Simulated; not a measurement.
# Which axis? Three views of Ti₃In

Ti₃In (space group P6₃/mmc, No. 194), a = 5.836 Å and c = 4.735 Å. This is the relaxed structure, by PBEsol.

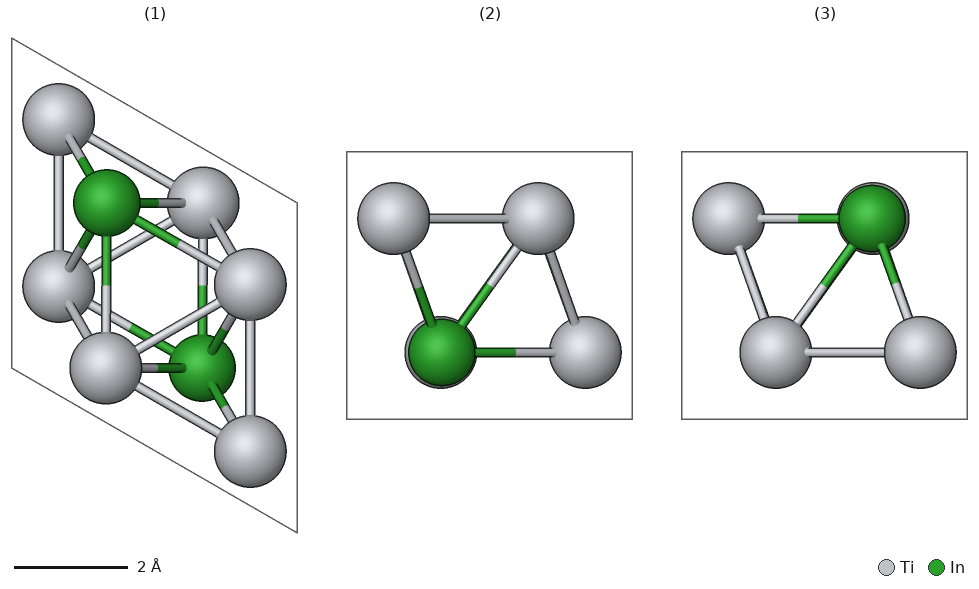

## Exercises

1. Which panel looks down c?

## Answers

1. Panel (1). Down c the outline of a hexagonal cell is a rhombus with angles of 60° and 120°, 5.84 Å on a side. The other two show rectangles of 5.05 by 4.73 Å, since a and b make an angle of 120° and so one of them is seen foreshortened.

Atoms that lie behind one another merge in such a view: the 8 balls drawn show at 4 places down a, 4 places down b and 8 places down c.

The structure is taken as given: this run doesn't tell whether it is the form that the compound takes at room conditions.

Run time: 2.3 min on 1 thread of Arm Neoverse V1, shared host (cell relaxation, PBEsol, Ti3In, 8 atoms, k-mesh 8×8×8, cutoff 420 eV).
